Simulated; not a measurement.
System: MgTaAuC₂, space group P4/mmm, 5 atoms in the cell.

```yaml
crystal:
  lattice:
    - [4.14259, 0.00000, 0.00000]
    - [0.00000, 4.14259, 0.00000]
    - [0.00000, 0.00000, 5.32845]
  atoms:
    - { symbol: Mg, position: [0.00000, 0.00000, 0.00000] }
    - { symbol: Ta, position: [0.50000, 0.50000, 0.50000] }
    - { symbol: C, position: [0.00000, 0.50000, 0.50000] }
    - { symbol: C, position: [0.50000, 0.00000, 0.50000] }
    - { symbol: Au, position: [0.50000, 0.50000, 0.00000] }
```

Method: DFT PBE, scalar-relativistic, plane waves, PAW, no spin polarisation, 10×10×8 k mesh, 420 eV cutoff, Gaussian smearing of 0.1 eV.

What will the band structure and density of states look like? The path is Γ–X–M–Γ–Z–R–A–Z|X–R|M–A.

A metal: 3 bands cross the Fermi level along this path. Bands cross the Fermi level on Γ–X, X–M, M–Γ, Z–R, R–A, A–Z and M–A, and not on Γ–Z and X–R. At A the nearest levels lie 0.40 eV below and 1.71 eV above the Fermi level. The density of states at the Fermi level is about 2.4 per eV and cell (mean within 0.25 eV), or 0.48 per atom.

The structure is an invented one, so it need not be a known or stable phase. Spin-orbit coupling is left out, which matters for Au and Ta.

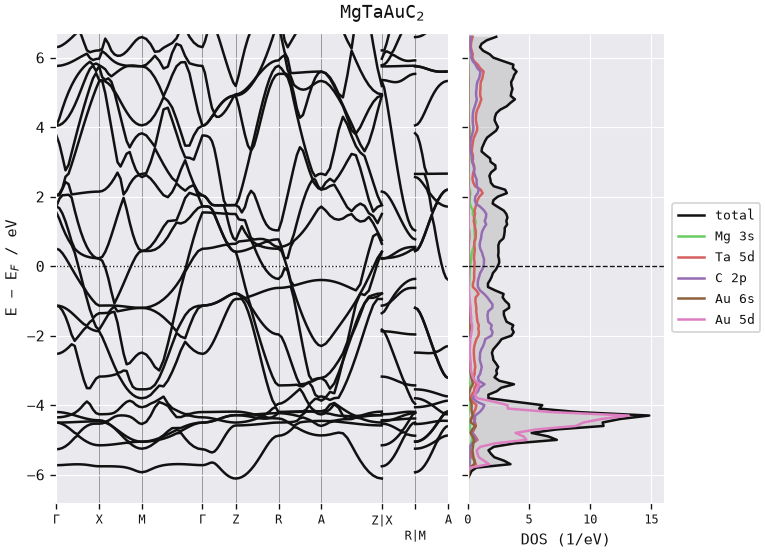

Band structure and density of states. Energies are counted from the Fermi level. The partial curves are projected on Löwdin-orthogonalised atomic shells; they sum to less than the total at higher energies, where shells without a projector contribute.

Cost: the PBE single point behind this (5 atoms in its input) took 92 s on one thread of Arm Neoverse V2, with a peak memory of 0.62 GiB. Launch command: `dft run input.yaml --threads 1 --pin off --max-ram 2048MiB --backend cpu --events-out ev --progress --plain --runs-dir out`. The host was shared, and the program was a development build.
